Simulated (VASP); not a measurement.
# Which axis? Three views of BaPd₂As₂

BaPd₂As₂, tetragonal, space group I4/mmm (No. 139); a = 4.497 Å and c = 10.651 Å. The picture shows the structure after relaxing cell and atoms with r²SCAN in VASP.

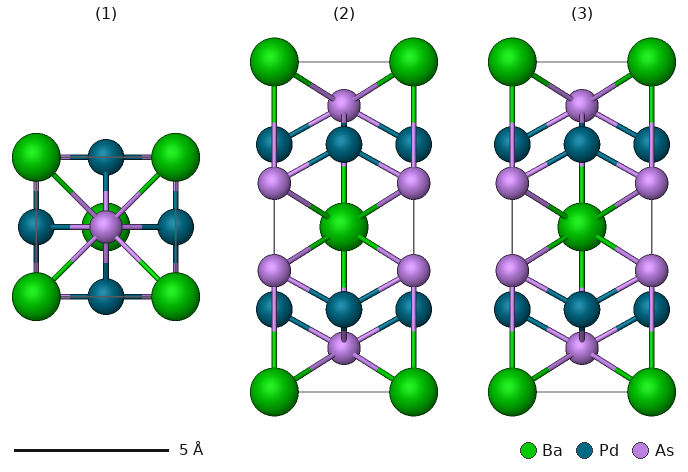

**Which panel looks down c?** Panel (1). Down c the outline of a tetragonal cell is a square, 4.50 Å on a side. The other two show rectangles of 4.50 by 10.65 Å.

Atoms that lie behind one another merge in such a view: the 27 balls drawn show at 17 places down a, 17 places down b and 9 places down c.

The run (VASP, cell relaxation, r2SCAN, BaAs2Pd2, 5 atoms, k-mesh 8×8×8, cutoff 450 eV) took 6.2 min on 8 MPI ranks of AMD EPYC 7R43 (Zen 3), shared host.
